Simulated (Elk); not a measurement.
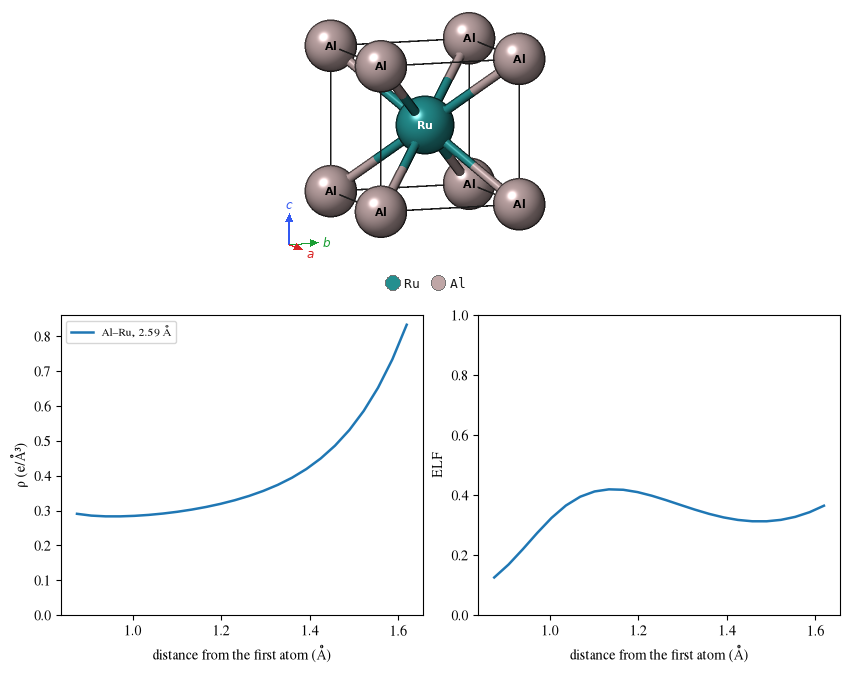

AlRu. Total electron density and ELF along straight lines between neighbouring atoms. The curves leave out the atomic cores. The structure is drawn too.

Space group Pm-3m.

Theory: Elk 11.2.3 (patched build), Kohn-Sham DFT of a periodic cell, PBEsol, APW+lo converged.

### What can be read from the curves?

Al–Ru (2.59 Å): ρ at the midpoint is about 0.36 e/Å³, with its minimum of 0.28 e/Å³ about 1.0 Å from Al; the ELF is about 0.35 at the midpoint.

Time and hardware: the PBEsol single point behind this (2 atoms in its input) needed 38 s of wall time on 2 threads of Arm Neoverse V1. Command: `OMP_NUM_THREADS=2 elk`. The host was shared with other jobs.
